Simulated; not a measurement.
**AlN (P6_3mc): Sr_Al, q = −1**

One charge state (−1) of a substitutional impurity in AlN (P6_3mc), run in a cell of 72 host atoms with 1 Al taken out and 1 Sr put in.

Calculated with an electronic-structure code; plane-wave PAW DFT, r2SCAN; relaxation and single points of a defect supercell at fixed charge in a uniform background.

## Step 1: The starting structure

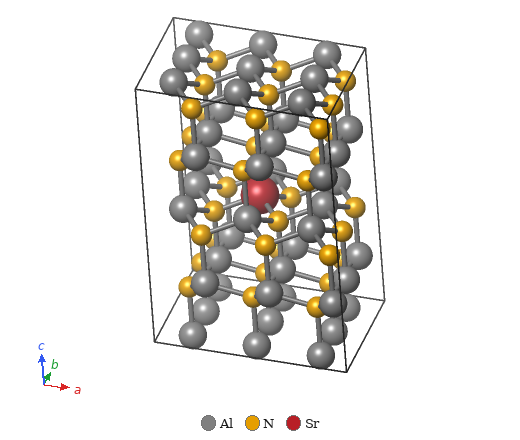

The cell as given, slightly off an axis (aluminium grey, nitrogen orange, strontium red). Some periodic images of atoms are drawn too.

The cell holds 72 atoms: 35 Al, 36 N and 1 Sr. Cell: a = 9.320 Å, b = 9.320 Å, c = 9.956 Å, α = 90.0°, β = 90.0°, γ = 120.0°. It derives from AlN (space group P6_3mc). Nearest the centre at fractional (0.444, 0.556, 0.500): Sr34 at 0.00 Å, N11 at 1.89 Å, N43 at 1.89 Å, N35 at 1.89 Å, N40 at 1.90 Å, Al9 at 3.07 Å, Al13 at 3.07 Å, Al41 at 3.07 Å. The cell carries charge −1.

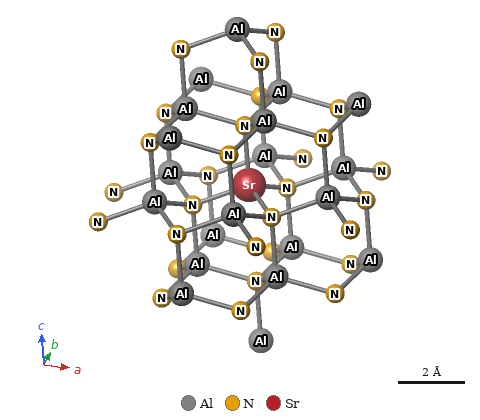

The atoms within 5 Å of the centre.

Structure file:

```xyz
72
Lattice="9.3196 0.0000 0.0000 -4.6598 8.0710 0.0000 0.0000 0.0000 9.9565" Properties=species:S:1:pos:R:3 pbc="T T T"
Al    1.5533    0.8968    2.4852
Al    0.0000    1.7936    4.9743
N     1.5533    0.8968    4.3848
N     0.0000    1.7936    1.8957
Al    1.5533    0.8968    7.4634
Al    0.0000    1.7936    9.9525
N     1.5533    0.8968    9.3631
N     0.0000    1.7936    6.8739
Al    0.0000    3.5871    2.4852
Al   -1.5533    4.4839    4.9743
N     0.0000    3.5871    4.3848
N    -1.5533    4.4839    1.8957
Al    0.0000    3.5871    7.4634
Al   -1.5533    4.4839    9.9525
N     0.0000    3.5871    9.3631
N    -1.5533    4.4839    6.8739
Al   -1.5533    6.2774    2.4852
Al   -3.1065    7.1742    4.9743
N    -1.5533    6.2774    4.3848
N    -3.1065    7.1742    1.8957
Al   -1.5533    6.2774    7.4634
Al   -3.1065    7.1742    9.9525
N    -1.5533    6.2774    9.3631
N    -3.1065    7.1742    6.8739
Al    4.6598    0.8968    2.4852
Al    3.1065    1.7936    4.9743
N     4.6598    0.8968    4.3848
N     3.1065    1.7936    1.8957
Al    4.6598    0.8968    7.4634
Al    3.1065    1.7936    9.9525
N     4.6598    0.8968    9.3631
N     3.1065    1.7936    6.8739
Al    3.1065    3.5871    2.4852
Sr    1.5533    4.4839    4.9743
N     3.1065    3.5871    4.3848
N     1.5533    4.4839    1.8957
Al    3.1065    3.5871    7.4634
Al    1.5533    4.4839    9.9525
N     3.1065    3.5871    9.3631
N     1.5533    4.4839    6.8739
Al    1.5533    6.2774    2.4852
Al    0.0000    7.1742    4.9743
N     1.5533    6.2774    4.3848
N     0.0000    7.1742    1.8957
Al    1.5533    6.2774    7.4634
Al    0.0000    7.1742    9.9525
N     1.5533    6.2774    9.3631
N     0.0000    7.1742    6.8739
Al    7.7663    0.8968    2.4852
Al    6.2130    1.7936    4.9743
N     7.7663    0.8968    4.3848
N     6.2130    1.7936    1.8957
Al    7.7663    0.8968    7.4634
Al    6.2130    1.7936    9.9525
N     7.7663    0.8968    9.3631
N     6.2130    1.7936    6.8739
Al    6.2130    3.5871    2.4852
Al    4.6598    4.4839    4.9743
N     6.2130    3.5871    4.3848
N     4.6598    4.4839    1.8957
Al    6.2130    3.5871    7.4634
Al    4.6598    4.4839    9.9525
N     6.2130    3.5871    9.3631
N     4.6598    4.4839    6.8739
Al    4.6598    6.2774    2.4852
Al    3.1065    7.1742    4.9743
N     4.6598    6.2774    4.3848
N     3.1065    7.1742    1.8957
Al    4.6598    6.2774    7.4634
Al    3.1065    7.1742    9.9525
N     4.6598    6.2774    9.3631
N     3.1065    7.1742    6.8739
```

Screening for the image-charge correction: ε∞ = (4.49, 4.49, 4.72), ε0 = (8.15, 8.15, 9.65), computed on the host (DFPT, PBEsol, on the r2SCAN cell), and a cell off the functional's own equilibrium shifts the ionic part.

The cell's shortest repeat is 9.3 Å.

## Step 2: Relaxation, r2SCAN

Random displacements of about 0.05 Å break the site symmetry at the start, so that the relaxation can reach a distorted minimum if there is one. Forces are taken at one point at (¼, ¼, ¼). The cell holds 1 electron more than the neutral one, with a uniform background that keeps it neutral on the whole.

Contents of qm1.relax/input.yaml:

```yaml
crystal:
  lattice:
    - [9.31956554, 9.0e-08, 0.0]
    - [-4.65978284, 8.07098046, 0.0]
    - [0.0, 0.0, 9.95647772]
  atoms:
    - { symbol: Al, position: [0.22222222, 0.11111111, 0.24960167] }
    - { symbol: Al, position: [0.11111111, 0.22222222, 0.49960167] }
    - { symbol: "N", position: [0.22222222, 0.11111111, 0.44039833] }
    - { symbol: "N", position: [0.11111111, 0.22222222, 0.19039833] }
    - { symbol: Al, position: [0.22222222, 0.11111111, 0.74960167] }
    - { symbol: Al, position: [0.11111111, 0.22222222, 0.99960167] }
    - { symbol: "N", position: [0.22222222, 0.11111111, 0.94039833] }
    - { symbol: "N", position: [0.11111111, 0.22222222, 0.69039833] }
    - { symbol: Al, position: [0.22222222, 0.44444444, 0.24960167] }
    - { symbol: Al, position: [0.11111111, 0.55555556, 0.49960167] }
    - { symbol: "N", position: [0.22222222, 0.44444444, 0.44039833] }
    - { symbol: "N", position: [0.11111111, 0.55555556, 0.19039833] }
    - { symbol: Al, position: [0.22222222, 0.44444444, 0.74960167] }
    - { symbol: Al, position: [0.11111111, 0.55555556, 0.99960167] }
    - { symbol: "N", position: [0.22222222, 0.44444444, 0.94039833] }
    - { symbol: "N", position: [0.11111111, 0.55555556, 0.69039833] }
    - { symbol: Al, position: [0.22222222, 0.77777778, 0.24960167] }
    - { symbol: Al, position: [0.11111111, 0.88888889, 0.49960167] }
    - { symbol: "N", position: [0.22222222, 0.77777778, 0.44039833] }
    - { symbol: "N", position: [0.11111111, 0.88888889, 0.19039833] }
    - { symbol: Al, position: [0.22222222, 0.77777778, 0.74960167] }
    - { symbol: Al, position: [0.11111111, 0.88888889, 0.99960167] }
    - { symbol: "N", position: [0.22222222, 0.77777778, 0.94039833] }
    - { symbol: "N", position: [0.11111111, 0.88888889, 0.69039833] }
    - { symbol: Al, position: [0.55555556, 0.11111111, 0.24960167] }
    - { symbol: Al, position: [0.44444444, 0.22222222, 0.49960167] }
    - { symbol: "N", position: [0.55555556, 0.11111111, 0.44039833] }
    - { symbol: "N", position: [0.44444444, 0.22222222, 0.19039833] }
    - { symbol: Al, position: [0.55555556, 0.11111111, 0.74960167] }
    - { symbol: Al, position: [0.44444444, 0.22222222, 0.99960167] }
    - { symbol: "N", position: [0.55555556, 0.11111111, 0.94039833] }
    - { symbol: "N", position: [0.44444444, 0.22222222, 0.69039833] }
    - { symbol: Al, position: [0.55555556, 0.44444444, 0.24960167] }
    - { symbol: Sr, position: [0.44444444, 0.55555556, 0.49960167] }
    - { symbol: "N", position: [0.55555556, 0.44444444, 0.44039833] }
    - { symbol: "N", position: [0.44444444, 0.55555556, 0.19039833] }
    - { symbol: Al, position: [0.55555556, 0.44444444, 0.74960167] }
    - { symbol: Al, position: [0.44444444, 0.55555556, 0.99960167] }
    - { symbol: "N", position: [0.55555556, 0.44444444, 0.94039833] }
    - { symbol: "N", position: [0.44444444, 0.55555556, 0.69039833] }
    - { symbol: Al, position: [0.55555556, 0.77777778, 0.24960167] }
    - { symbol: Al, position: [0.44444444, 0.88888889, 0.49960167] }
    - { symbol: "N", position: [0.55555556, 0.77777778, 0.44039833] }
    - { symbol: "N", position: [0.44444444, 0.88888889, 0.19039833] }
    - { symbol: Al, position: [0.55555556, 0.77777778, 0.74960167] }
    - { symbol: Al, position: [0.44444444, 0.88888889, 0.99960167] }
    - { symbol: "N", position: [0.55555556, 0.77777778, 0.94039833] }
    - { symbol: "N", position: [0.44444444, 0.88888889, 0.69039833] }
    - { symbol: Al, position: [0.88888889, 0.11111111, 0.24960167] }
    - { symbol: Al, position: [0.77777778, 0.22222222, 0.49960167] }
    - { symbol: "N", position: [0.88888889, 0.11111111, 0.44039833] }
    - { symbol: "N", position: [0.77777778, 0.22222222, 0.19039833] }
    - { symbol: Al, position: [0.88888889, 0.11111111, 0.74960167] }
    - { symbol: Al, position: [0.77777778, 0.22222222, 0.99960167] }
    - { symbol: "N", position: [0.88888889, 0.11111111, 0.94039833] }
    - { symbol: "N", position: [0.77777778, 0.22222222, 0.69039833] }
    - { symbol: Al, position: [0.88888889, 0.44444444, 0.24960167] }
    - { symbol: Al, position: [0.77777778, 0.55555556, 0.49960167] }
    - { symbol: "N", position: [0.88888889, 0.44444444, 0.44039833] }
    - { symbol: "N", position: [0.77777778, 0.55555556, 0.19039833] }
    - { symbol: Al, position: [0.88888889, 0.44444444, 0.74960167] }
    - { symbol: Al, position: [0.77777778, 0.55555556, 0.99960167] }
    - { symbol: "N", position: [0.88888889, 0.44444444, 0.94039833] }
    - { symbol: "N", position: [0.77777778, 0.55555556, 0.69039833] }
    - { symbol: Al, position: [0.88888889, 0.77777778, 0.24960167] }
    - { symbol: Al, position: [0.77777778, 0.88888889, 0.49960167] }
    - { symbol: "N", position: [0.88888889, 0.77777778, 0.44039833] }
    - { symbol: "N", position: [0.77777778, 0.88888889, 0.19039833] }
    - { symbol: Al, position: [0.88888889, 0.77777778, 0.74960167] }
    - { symbol: Al, position: [0.77777778, 0.88888889, 0.99960167] }
    - { symbol: "N", position: [0.88888889, 0.77777778, 0.94039833] }
    - { symbol: "N", position: [0.77777778, 0.88888889, 0.69039833] }
  host:
    repeats: [3, 3, 2]
    atoms:
      - { symbol: Al, position: [0.66666667, 0.33333333, 0.49920333] }
      - { symbol: Al, position: [0.33333333, 0.66666667, 0.99920333] }
      - { symbol: "N", position: [0.66666667, 0.33333333, 0.88079667] }
      - { symbol: "N", position: [0.33333333, 0.66666667, 0.38079667] }
total_charge: -1
basis:
  ecutwfc: 500
  xc_grid: 2
hamiltonian:
  xc: r2scan
  pseudopotentials: { kind: paw, paw: { folder: soft_1 } }
kpoints:
  mp_grid: { grid: [1, 1, 1], shift: [0.25, 0.25, 0.25] }
scf:
  occupations: { method: fixed }
  max_iter: 100
output:
  forces: true
  charged_corrections:
    epsilon: [4.49, 4.49, 4.72]
    static_epsilon: [8.15, 8.15, 9.65]
    defect_position: [0.444444, 0.555556, 0.499602]
relax:
  f_tol: 0.02
  max_steps: 80
  random_displacement: { amplitude: 0.05, seed: 179 }
checkpoint:
  write: "../qm1.relax.run"
  compress: false
  write_wavefunctions: true
  write_every: 100000
```

Started as:

```bash
$ dft run input.yaml --threads 4 --pin off --max-ram 7536MiB --backend cpu --events-out ev --progress --plain --runs-dir out
```

Numbers of over 12 decimals in the logs are rounded to 6 here.

What it wrote:

```text
[... repeated set-up lines and file paths are left out, and long positions are rounded to six places ...]
Engine: dft, aarch64-unknown-linux-gnu
Pseudopotentials: kind: paw
Pseudopotential: Al, paw, valence charge 3, recommended cutoff 500 eV (meta_gga), soft_1/Al.paw
Pseudopotential: N, paw, valence charge 5, recommended cutoff 500 eV (meta_gga), soft_1/N.paw
Pseudopotential: Sr, paw, valence charge 10, recommended cutoff 500 eV (meta_gga), soft_1/Sr.paw
Functional definition: r2SCAN
  parameter k0 = 0.174
  parameter k1 = 0.065
  parameter a1 = 4.9479
  exchange = r2scan_x(k0 = k0, k1 = k1, a1 = a1)
  correlation = r2scan_c
Crystal: 72 atoms, lattice volume = 748.907 Å³
Basis set: ecut = 500 eV, 18913 PW (Γ), exchange–correlation on 144×144×150 points (8 copies of the dense FFT grid, shifted against one another)
Bands: 220, of which v1, the nominal top of the filled ones, is band 148 counted from 1 (147 counted from 0)
Symmetry: 1 space group operations
k-points: 1
Non-local potential: Al, projectors of the file, l = 0: 2, l = 1: 2, l = 2: 1
Non-local potential: N, projectors of the file, l = 0: 2, l = 1: 2, l = 2: 1
Non-local potential: Sr, projectors of the file, l = 0: 3, l = 1: 2, l = 2: 2
PAW form: soft (Blöchl's): semilocal exchange-correlation on the pseudo side does not see the compensation charge
PAW frozen core: Al, regenerated for the run's functional (the file was generated under x = pbe(κ = 0.804, μ = 0.219515), c = pbe(β = 0.066725))
PAW frozen core: N, regenerated for the run's functional (the file was generated under x = pbe(κ = 0.804, μ = 0.219515), c = pbe(β = 0.066725))
PAW frozen core: Sr, regenerated for the run's functional (the file was generated under x = pbe(κ = 0.804, μ = 0.219515), c = pbe(β = 0.066725))
PAW one-centre angular grid: Al, 302 points (default); XC on 160 Gauss nodes
PAW one-centre angular grid: N, 302 points (default); XC on 160 Gauss nodes
PAW one-centre angular grid: Sr, 302 points (default); XC on 160 Gauss nodes
Initial density: superposition of atomic densities (chi_scale 0.1, normalization cell, long waves kept (reshape's long-wave potential 0.27 eV rms))
Initial wavefunctions: pseudopotential atomic-orbital guess
Functional: x = r2scan, c = r2scan; τ floored in thin density (d = 2e-4 eV/Å³)
SCF iter   1: F=—  HF=-36461.179990 eV  |F-HF|=—  |Δ(HF+E_count)|=         —  Δρ=1.34e-1  dr2=1.85e2  dr2_τ=2.02e1  ethr=3.10e-3  ⟨swp⟩=6.0  Hψ=877  notcnv=0  defer=69
preconditioner: auto → Resta (q_TF=auto, 2.337 Å⁻¹)  ε∞=3.3  [insulator: Δε(μ)=5.806 eV  Ē_g=15.371 eV  n_scr=162 (ndim 8)  ℏωp=23.3 eV  f_vac=0.000  ε∞_Penn≈3.3]
SCF iter   2: F=—  HF=-36415.135812 eV  |F-HF|=—  |Δ(HF+E_count)|=    4.60e1  Δρ=4.78e-2  dr2=1.67e1  dr2_τ=3.57e0  ethr=3.10e-3  ⟨swp⟩=4.0  Hψ=405  notcnv=0  defer=70
SCF iter   3: F=—  HF=-36417.370705 eV  |F-HF|=—  |Δ(HF+E_count)|=    2.23e0  Δρ=2.33e-2  dr2=2.96e0  dr2_τ=1.92e-1  ethr=3.10e-3  ⟨swp⟩=2.0  Hψ=348  notcnv=0  defer=69
SCF iter   4: F=—  HF=-36417.575529 eV  |F-HF|=—  |Δ(HF+E_count)|=   2.05e-1  Δρ=3.68e-3  dr2=6.80e-2  dr2_τ=1.70e-2  ethr=1.00e-3  ⟨swp⟩=3.0  Hψ=384  notcnv=0  defer=66
SCF iter   5: F=—  HF=-36417.589606 eV  |F-HF|=—  |Δ(HF+E_count)|=   1.41e-2  Δρ=1.40e-3  dr2=1.46e-2  dr2_τ=2.51e-3  ethr=2.30e-5  ⟨swp⟩=3.0  Hψ=307  notcnv=0  defer=70
SCF iter   6: F=—  HF=-36417.587808 eV  |F-HF|=—  |Δ(HF+E_count)|=   1.80e-3  Δρ=3.89e-4  dr2=8.91e-4  dr2_τ=1.12e-4  ethr=4.94e-6  ⟨swp⟩=2.0  Hψ=305  notcnv=0  defer=70
SCF iter   7: F=—  HF=-36417.587493 eV  |F-HF|=—  |Δ(HF+E_count)|=   3.15e-4  Δρ=9.38e-5  dr2=6.26e-5  dr2_τ=7.44e-6  ethr=3.01e-7  ⟨swp⟩=2.0  Hψ=366  notcnv=0  defer=70
SCF iter   8: F=-36417.587494 eV  HF=-36417.587498 eV  |F-HF|=4.08e-6  |Δ(HF+E_count)|=   5.16e-6  Δρ=3.39e-5  dr2=7.75e-6  dr2_τ=1.41e-6  ethr=3.38e-9  ⟨swp⟩=5.0  Hψ=672  notcnv=0
SCF 1 converged in 8 iterations: F = -36417.587494 eV  dr2 = 7.75e-6
  greatest PAW one-centre occupation: 0.992 electrons in one spin orbital (limit 2), on the Sr atom at site 33 (counted from 0), in its partial waves of l = 0
relax step   1: F+E_penalty+E_count = -36417.58749366 eV  Δ(F+E_penalty+E_count) = +0.000e0 eV  max|allowed force component| = 1.339e1 eV/Å  Δτ_max = 0.0000 Å  (8 SCF iters, dr2 threshold 1.00e-5 eV, accepted)
[...]
relax step   2: F+E_penalty+E_count = -36424.35494099 eV  Δ(F+E_penalty+E_count) = -6.767e0 eV  max|allowed force component| = 5.110e0 eV/Å  Δτ_max = 0.1949 Å  (6 SCF iters, dr2 threshold 1.00e-4 eV, accepted)
relax step   3: F+E_penalty+E_count = -36426.59650237 eV  Δ(F+E_penalty+E_count) = -2.242e0 eV  max|allowed force component| = 6.132e-1 eV/Å  Δτ_max = 0.1958 Å  (6 SCF iters, dr2 threshold 1.00e-4 eV, accepted)
relax step   4: F+E_penalty+E_count = -36426.50126441 eV  Δ(F+E_penalty+E_count) = +9.524e-2 eV  max|allowed force component| = 1.806e0 eV/Å  Δτ_max = 0.1589 Å  (6 SCF iters, dr2 threshold 2.35e-5 eV, rejected (line search))
relax step   5: F+E_penalty+E_count = -36426.70550238 eV  Δ(F+E_penalty+E_count) = -1.090e-1 eV  max|allowed force component| = 1.097e-1 eV/Å  Δτ_max = 0.0776 Å  (8 SCF iters, accepted)
relax step   6: F+E_penalty+E_count = -36426.71231550 eV  Δ(F+E_penalty+E_count) = -6.813e-3 eV  max|allowed force component| = 2.317e-1 eV/Å  Δτ_max = 0.0760 Å  (7 SCF iters, dr2 threshold 7.53e-7 eV, accepted)
relax step   7: F+E_penalty+E_count = -36426.71330815 eV  Δ(F+E_penalty+E_count) = -9.926e-4 eV  max|allowed force component| = 2.063e-1 eV/Å  Δτ_max = 0.0302 Å  (5 SCF iters, dr2 threshold 3.35e-6 eV, accepted)
relax step   8: F+E_penalty+E_count = -36426.71901114 eV  Δ(F+E_penalty+E_count) = -5.703e-3 eV  max|allowed force component| = 1.370e-2 eV/Å  Δτ_max = 0.0084 Å  (4 SCF iters, dr2 threshold 3.38e-5 eV, accepted)
[...]
relax step   9: F+E_penalty+E_count = -36426.71901254 eV  Δ(F+E_penalty+E_count) = -1.400e-6 eV  max|allowed force component| = 1.359e-2 eV/Å  Δτ_max = 0.0000 Å  (4 SCF iters, accepted)
NSCF: frozen V_eff on 1 k-points
the band table was solved once a step of the walk had ended and its energy, with any forces and stress, was formed, with the checks that follow a solve (1218 applications of the Hamiltonian). They found nothing against the state; [...]
iter 1 solved again at ethr=2.99e-12 eV; its pass at ethr=3.10e-3 eV (dr2=8.86e-9 eV) is discarded
SCF iter   1: F=—  HF=-36426.719013 eV  |F-HF|=—  |Δ(HF+E_count)|=         —  Δρ=1.05e-6  dr2=8.89e-9  dr2_τ=5.45e-10  ethr=2.99e-12  ⟨swp⟩=2.0  Hψ=611  notcnv=0
SCF iter   2: F=-36426.719013 eV  HF=-36426.719013 eV  |F-HF|=9.17e-10  |Δ(HF+E_count)|=   1.30e-9  Δρ=5.84e-7  dr2=2.79e-9  dr2_τ=9.14e-11  ethr=2.99e-12  ⟨swp⟩=3.0  Hψ=515  notcnv=0
SCF 10 converged in 2 iterations: F = -36426.719013 eV  dr2 = 2.79e-9
NSCF: frozen V_eff on 1 k-points
the band table was solved once a step of the walk had ended and its energy, with any forces and stress, was formed, with the checks that follow a solve (804 applications of the Hamiltonian). They found nothing against the state; [...]
SCF converged after 2 iterations
Free energy (F): -36426.719013 eV
Harris-Foulkes:  -36426.719013 eV  (|F-HF|=9.17e-10)
Internal energy: -36426.719013 eV  (E = F + TS)
E sigma→0 (E₀):  -36426.719013 eV
Fermi energy:    7.984329 eV
--- Per-component energies (eV) ---
  E_band       = 402.897163
  E_kinetic    = 5935.611165
  E_local      = -8158.507900  (includes V_loc(G=0)·N_el)
  E_nonlocal   = 1802.124601
  E_hartree    = 2965.046412
  E_xc         = -3616.187141
  E_vxc        = -4410.269978  (∫ρ·V_xc dr)
  E_paw        = -24021.044607  (= ΣΔE_a)
  E_vpaw       = -931.250363  (= ΣTr[D̂ρ^β])
  E_aug_tail   = 0.000326  (compensation charges beyond the density's cutoff)
  E_vtau       = 235.096358  (kinetic-family band-sum trace: ∫τ·v_τ [+ j·A + Jᵃ·Aᵃ] dr)
  E_ewald      = -11330.447716
  E_core_change = -3.314153  (= ΣΔE_core)
  E_smearing   = -0.000000  (= −TS)
  E_closure    = 0.000000  (closes the sum)
  E_deformation_potential = -17.629456  (in the stress; not in F)
  Σ components = -36426.719013   (vs F -36426.719013, Δ=0.00e0)
--- Forces (eV/Å), atoms counted from 1 ---
  atom   1  Al     0.00168127     0.00338073    -0.00354983
  atom   2  Al     0.00613986    -0.00523325    -0.00421906
  [... 6 atoms left out ...]
  atom   9  Al     0.00075532     0.00088474    -0.00866813
  [... 1 atom left out ...]
  atom  11  N      0.00010004     0.00692689     0.00335519
  [... 1 atom left out ...]
  atom  13  Al     0.00945912     0.00486572    -0.00223500
  [... 20 atoms left out ...]
  atom  34  Sr     0.00325563    -0.01338468     0.00650881
  atom  35  N     -0.00241144     0.01169073     0.00679843
  [... 1 atom left out ...]
  atom  37  Al    -0.00116556     0.00267282    -0.00239982
  [... 2 atoms left out ...]
  atom  40  N     -0.00473983    -0.00172783    -0.00825034
  atom  41  Al     0.00083496     0.00375341    -0.00733314
  [... 1 atom left out ...]
  atom  43  N      0.00486583     0.00649146     0.00092117
  [... 1 atom left out ...]
  atom  45  Al     0.00223037    -0.00423379    -0.00093107
  [... 27 atoms left out ...]
  max |Σ_I F_I| component: 2.32e-2 eV/Å
--- Charged-cell corrections in eV (Makov–Payne, q = -1.000 e, ε = [8.150, 8.150, 9.650]) ---
  F (periodic)     = -36426.719013  (uncorrected; the corrections below are reported, never added to it)
  E_corr1          = +0.262777  (monopole, q²α_M/2ε̄L, of the cell on which ε is isotropic)
  F Makov-Payne    = -36426.456235  (F + E_corr1; no measured alignment; for a localised charge, not one spread in a band: unchecked)
  no potential alignment in this run, which stands beside a crystal: run the host's input off dft write-host-input, and read the two finished runs by dft place-levels (neither reads a slab, a wire or a sheet, whose cell leaves a vacuum)
--- Band table (eV) ---
  k-point 0: bands = ["-25.0899", "-8.6254", "-8.3838", "-8.3626", [... 212 left out ...] "18.1660", "18.2049", "18.4020", "18.4992"]
--- Relaxed structure (9 steps of the walk, 8 accepted, 0 SCFs on fresh bases) ---
  F+E_penalty+E_count = -36426.71901254 eV   max|allowed force component| = 1.359e-2 eV/Å
  atoms:
    - { symbol: Al, position: [0.222449, 0.111364, 0.249500] }
    - { symbol: Al, position: [0.106466, 0.221379, 0.496775] }
    [... 6 atoms left out ...]
    - { symbol: Al, position: [0.217449, 0.442478, 0.243021] }
    [... 1 atom left out ...]
    - { symbol: N, position: [0.183316, 0.425645, 0.424413] }
    [... 1 atom left out ...]
    - { symbol: Al, position: [0.218055, 0.442772, 0.761496] }
    [... 20 atoms left out ...]
    - { symbol: Sr, position: [0.445294, 0.555473, 0.507895] }
    - { symbol: N, position: [0.575286, 0.425183, 0.424214] }
    [... 1 atom left out ...]
    - { symbol: Al, position: [0.557952, 0.442671, 0.761599] }
    [... 2 atoms left out ...]
    - { symbol: N, position: [0.444828, 0.555848, 0.742328] }
    - { symbol: Al, position: [0.558221, 0.783247, 0.243008] }
    [... 1 atom left out ...]
    - { symbol: N, position: [0.574926, 0.817335, 0.424412] }
    [... 1 atom left out ...]
    - { symbol: Al, position: [0.557835, 0.782573, 0.761487] }
    [... 27 atoms left out ...]
```

Elapsed: 2 min, on 4 threads of Arm Neoverse V1, shared host; peak memory 1.6 GiB; 7.6 min of CPU time.

[end of part 1 of 2]

[Logs are printed without paths, hosts, clocks, repeated set-up lines and the standing remarks that a program may print on its own settings, such as how far it seeks lower states.]

[Hosts, paths, dates, database ids (printed as entryN), source tags and the programs' standing remarks are cut or masked in the printed files.]

[A defect's name tells the site on which it was built; relaxed atoms can leave that site.]

[For some hosts the program warned that the k-mesh of the response run may be too coarse for force constants and the static dielectric constant; such warnings are not shown here.]
